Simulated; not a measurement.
**A series of single points on AlN**

System: AlN (Cmc2₁, 4 atoms in the cell).
Method: DFT PBE, scalar-relativistic, plane waves, PAW, PAW set soft_1, no spin polarisation.

The 6 runs differ only in the geometry, by a shift of atoms along one path in a fixed cell. The shift s is measured from run 4: Al1 moves along the Cartesian direction (0.00, 1.00, 0.00), and Al2, N3 and N4 with it in fixed proportion. The structure derives from an entry of the Crystallography Open Database.

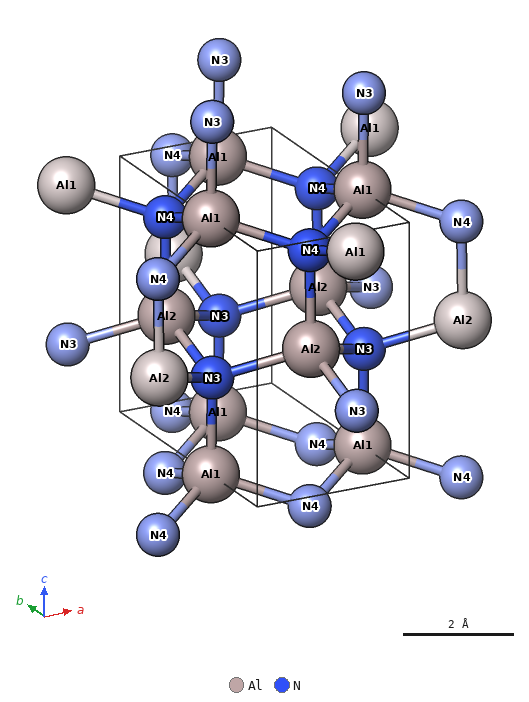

Figure 1. The structure of run 4 (ball-and-stick view of the cell 2 times as large as that of the calculation, set on its symmetry axes, seen at an oblique angle; neighbours outside the cell are drawn fainter; atoms are numbered from 1 in the order of the input).

### Input of run 4
```yaml
crystal:
  lattice:
    - [3.1298889828, 0.0, 0.0]
    - [-1.5649444914, 2.7105633702, 0.0]
    - [0.0, 0.0, 5.0169562961]
  atoms:
    - { symbol: Al, position: [0.3387381138, 0.6774762276, 0.0017290859] }
    - { symbol: Al, position: [0.6612618862, 0.3225237724, 0.5017290859] }
    - { symbol: "N", position: [0.3285530584, 0.6571061167, 0.3832709141] }
    - { symbol: "N", position: [0.6714469416, 0.3428938833, 0.8832709141] }
basis:
  ecutwfc: 520.0
kpoints:
  mp_grid: { grid: [9, 9, 6] }
hamiltonian:
  xc: pbe
  pseudopotentials: { kind: paw, paw: { folder: soft_1 } }
scf:
  occupations: { method: gaussian, width: 0.05 }
output:
  forces: true
  stress: true
  eigenvalues: true
```

Command:
```bash
dft run input.yaml --threads 1 --pin off --max-ram 2048MiB --backend cpu --events-out ev --progress --plain --runs-dir out
```

Lattice vectors (Å) and fractional positions of run 4:
```
   3.129889    0.000000    0.000000
  -1.564944    2.710563    0.000000
   0.000000    0.000000    5.016956
Al  0.338738  0.677476  0.001729
Al  0.661262  0.322524  0.501729
N   0.328553  0.657106  0.383271
N   0.671447  0.342894  0.883271
```

Run 5 differs from it as follows:
```diff
-    - { symbol: Al, position: [0.3387381138, 0.6774762276, 0.0017290859] }
-    - { symbol: Al, position: [0.6612618862, 0.3225237724, 0.5017290859] }
-    - { symbol: "N", position: [0.3285530584, 0.6571061167, 0.3832709141] }
-    - { symbol: "N", position: [0.6714469416, 0.3428938833, 0.8832709141] }
+    - { symbol: Al, position: [0.3441613406, 0.6883226813, 0.0017290859] }
+    - { symbol: Al, position: [0.6558386594, 0.3116773187, 0.5017290859] }
+    - { symbol: "N", position: [0.3237564685, 0.6475129369, 0.3832709141] }
+    - { symbol: "N", position: [0.6762435315, 0.3524870631, 0.8832709141] }
```

### Results, with one run withheld

| run | shift s of Al1 (Å) | free energy per atom, from the lowest run given (meV) | pressure (GPa) | gap on the mesh (eV) | force along the path (eV/Å) |
| --- | --- | --- | --- | --- | --- |
| 1 | −0.1173 | 13.14 | −0.19 | 3.95 | 1.332 |
| 2 | −0.0880 | 4.97 | −0.09 | 4.00 | 0.898 |
| 3 | −0.0586 | 0.00 | −0.02 | 4.03 | 0.453 |
| 4 | 0.0000 | 0.02 | −0.02 | 4.03 | −0.463 |
| 5 | 0.0294 | ? | ? | ? | ? |
| 6 | 0.0587 | 13.77 | −0.18 | 3.95 | −1.416 |

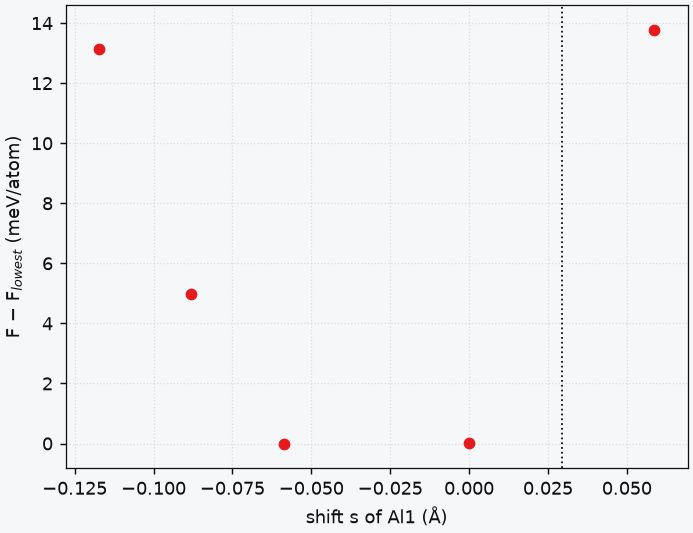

Figure 2. Free energy per atom of the runs given; the dotted line marks run 5.

Estimate the energy of run 5 from the others.

A cubic polynomial in the coordinate, fitted to the 5 runs given, misses them by under 0.01 meV per atom. With x = s + 0.0410, it reads F = −1.3992 − 45.557 x + 1936.2 x² + 469.68 x³ (meV per atom). At run 5 it gives 5.15 meV per atom, and the run itself gives 5.16. The slope of the fit gives a force −dF/ds of −0.936 eV/Å along the path (summed over the atoms that move), and the printed forces give −0.936 eV/Å. The fit has its minimum at s = −0.0293 Å. The gap on the mesh lies between 3.95 eV (run 6) and 4.03 eV (run 3); run 5 has 4.00 eV. These are gaps of this functional on this mesh, which can miss the band edges; they aren't the measured gap.

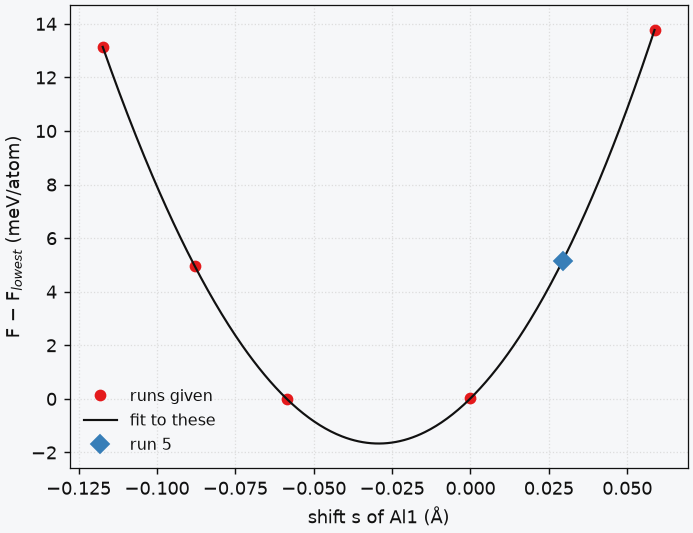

Figure 3. The fit and the withheld run.

### Output, shortened to warnings, some set-up lines, iterations and results (run 5)
```
Basis set: ecut = 520 eV, 1117 PW (Γ), exchange–correlation on 48×48×80 points (8 copies of the dense FFT grid, shifted against one another)
Symmetry: 4 space group operations
k-points: 100 of 486 (time reversal used)
Initial density: superposition of atomic densities (chi_scale 0.1, normalization cell, long waves kept (reshape's long-wave potential 0.00 eV rms))
[...]
SCF iter   1: F=—  HF=-1851.308951 eV  |F-HF|=—  |Δ(HF+E_count)|=         —  Δρ=1.36e-1  dr2=9.66e0  ethr=3.10e-3  ⟨swp⟩=5.3  Hψ=7304  notcnv=0
SCF iter   2: F=—  HF=-1848.581497 eV  |F-HF|=—  |Δ(HF+E_count)|=    2.73e0  Δρ=3.54e-2  dr2=3.94e-1  ethr=3.10e-3  ⟨swp⟩=3.0  Hψ=3551  notcnv=0
SCF iter   3: F=—  HF=-1848.501662 eV  |F-HF|=—  |Δ(HF+E_count)|=   7.98e-2  Δρ=1.37e-2  dr2=4.75e-2  ethr=2.46e-3  ⟨swp⟩=1.0  Hψ=1345  notcnv=0
SCF iter   4: F=—  HF=-1848.496430 eV  |F-HF|=—  |Δ(HF+E_count)|=   5.23e-3  Δρ=5.29e-4  dr2=5.93e-5  ethr=2.97e-4  ⟨swp⟩=2.0  Hψ=1624  notcnv=0
SCF iter   5: F=—  HF=-1848.496416 eV  |F-HF|=—  |Δ(HF+E_count)|=   1.39e-5  Δρ=7.25e-5  dr2=8.33e-7  ethr=3.71e-7  ⟨swp⟩=2.0  Hψ=2000  notcnv=0
SCF iter   6: F=-1848.496417 eV  HF=-1848.496417 eV  |F-HF|=2.93e-8  |Δ(HF+E_count)|=   5.31e-7  Δρ=1.02e-5  dr2=3.58e-8  ethr=6.25e-10  ⟨swp⟩=5.1  Hψ=6353  notcnv=0
SCF 1 converged in 6 iterations: F = -1848.496417 eV  dr2 = 3.58e-8
SCF converged after 6 iterations
Free energy (F): -1848.496417 eV
Harris-Foulkes:  -1848.496417 eV  (|F-HF|=2.93e-8)
Internal energy: -1848.496417 eV  (E = F + TS)
E sigma→0 (E₀):  -1848.496417 eV
Fermi energy:    8.963088 eV
--- Per-component energies (eV) ---
  E_band       = 27.892528
  E_kinetic    = 311.690389
  E_local      = -423.972808  (includes V_loc(G=0)·N_el)
  E_nonlocal   = 88.904658
  E_hartree    = 156.310896
  E_xc         = -197.641631
  E_vxc        = -213.382015  (∫ρ·V_xc dr)
  E_paw        = -1195.512206  (= ΣΔE_a)
  E_vpaw       = -47.965542  (= ΣTr[D̂ρ^β])
  E_aug_tail   = -0.000050  (compensation charges beyond the density's cutoff)
  E_ewald      = -588.275663
  E_smearing   = -0.000000  (= −TS)
  E_closure    = 0.000000  (closes the sum)
  Σ components = -1848.496417   (vs F -1848.496417, Δ=0.00e0)
--- Forces (eV/Å), atoms counted from 1 ---
  atom   1  Al     0.00000000    -0.34100557     0.02021442
  atom   2  Al     0.00000000     0.34100557     0.02021442
  atom   3  N      0.00000000     0.14365350    -0.02017983
  atom   4  N      0.00000000    -0.14365350    -0.02017983
  max |Σ_I F_I| component: 6.92e-5 eV/Å
--- Stress (GPa, compression-positive) ---
        0.230074       0.000000      -0.000000
        0.000000      -0.546444       0.000000
       -0.000000       0.000000       0.065202
  P = ⅓ Tr σ = -0.0837 GPa (-0.837 kbar)
```

Timing: 6 timed runs behind this (PBE single point; inputs of 4 atoms) took 6.1 to 9.2 s of wall time each (median 7.7 s), on one thread of Intel Xeon Platinum 8259CL (Skylake/Cascade Lake). The hosts were shared with other jobs. The program was a development build.
